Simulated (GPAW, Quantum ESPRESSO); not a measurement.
# The O K absorption edge of HfO₂ beside the emission into the same level

HfO₂, cubic, space group Fm3̄m (No. 225); a = 5.115 Å. Nearest to the absorbing atom are four Hf at 2.21 Å and six O at 2.56 Å. GPAW gave the spectrum, with PBE and dipole transitions into the empty bands. The core level stays filled, so the final states are those of the ground state. Each line is drawn as a Gaussian of 0.9 eV full width that widens to 3.5 eV at 25 eV.

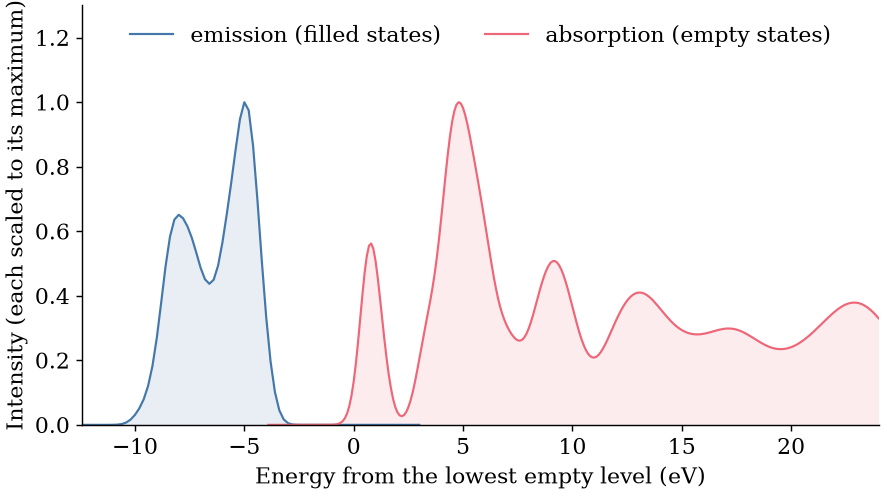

The emission is strongest 5.0 eV below the lowest empty level, the absorption 4.8 eV above it. Between them lies the band gap, 3.7 eV on the mesh used (too small, as usual with PBE). Both parts show the p character at the O atom: emission that of the filled bands, absorption that of the empty ones. Such bands belong to the neighbours as well. The missing core hole would change the absorption, in the first few eV most of all. Pure HfO₂ takes this form only at high temperature.

Unless a measurement is named, the values are calculated.

What the underlying runs cost (PBE, HfO2, 3 atoms), all on 4 MPI ranks of Arm Neoverse V2, shared host:

| program | run | k-mesh | cutoff | spectrum's k-mesh | empty bands | wall time |
| --- | --- | --- | --- | --- | --- | --- |
| Quantum ESPRESSO's pw.x | SCF | 9×9×9 | 50 Ry | – | – | 6.2 s |
| GPAW | core-level spectrum | 8×8×8 | 500 eV | 8×8×8 | 28 | – |

[This study's Quantum ESPRESSO runs used version 7.5.]
